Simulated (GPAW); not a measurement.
# What local fields do to KI

KI in the cubic space group Fm3̄m; a = 6.824 Å. GPAW computed the response with LDA, with local fields in the random-phase approximation (RPA), on a mesh of 12 × 12 × 12 k-points, with Lorentzian lines of 0.20 eV full width, widened afterwards by a Gaussian of 0.32 eV to dampen the ripples of the k-mesh.

The dashed curve comes from the same bands and matrix elements, but takes the inner field as uniform.

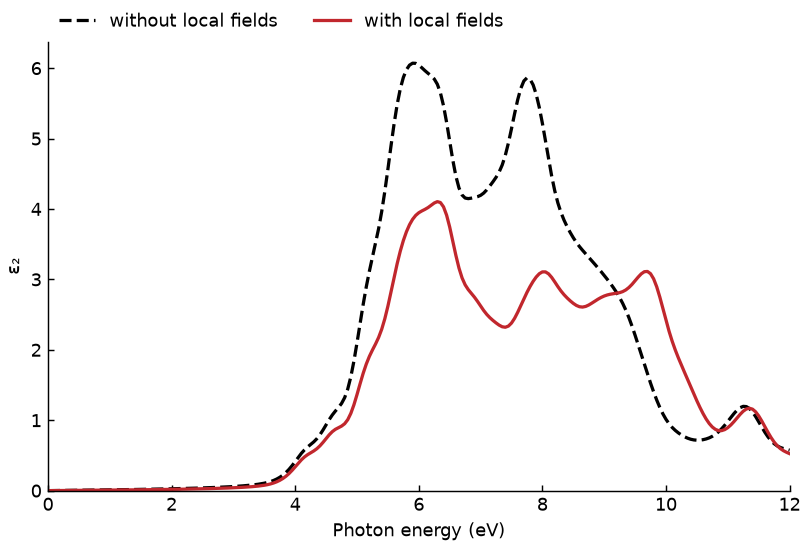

Local fields take the electrons' dielectric constant ε∞ from 3.54 to 2.91, a change of −17.9 %. Over the range shown they shrink the area under ε₂ by 24 %.

Small bumps, above all near the onset, can be left over from the k-mesh. The attraction between electron and hole is left out; it would move strength to lower energies. The gap of LDA is as a rule too small: direct transitions that show just above it here may need more energy in the real crystal. Spin–orbit coupling, sizeable for I, isn't included.

Wall times in the study that this comes from, which may hold more runs than are used here (GPAW, LDA, KI, 2 atoms, cutoff 450 eV), all on 1 thread of Arm Neoverse V2, shared host:

| run | k-mesh | local-field cutoff | wall time |
| --- | --- | --- | --- |
| SCF | 6×6×6 | – | 4 s |
| states at fixed density | 12×12×12 | – | 2.1 min |
| dielectric function | 12×12×12 | 60 eV | 16 s |

Each time is that of one step. Some steps read the files of earlier runs, which need not all be listed here.
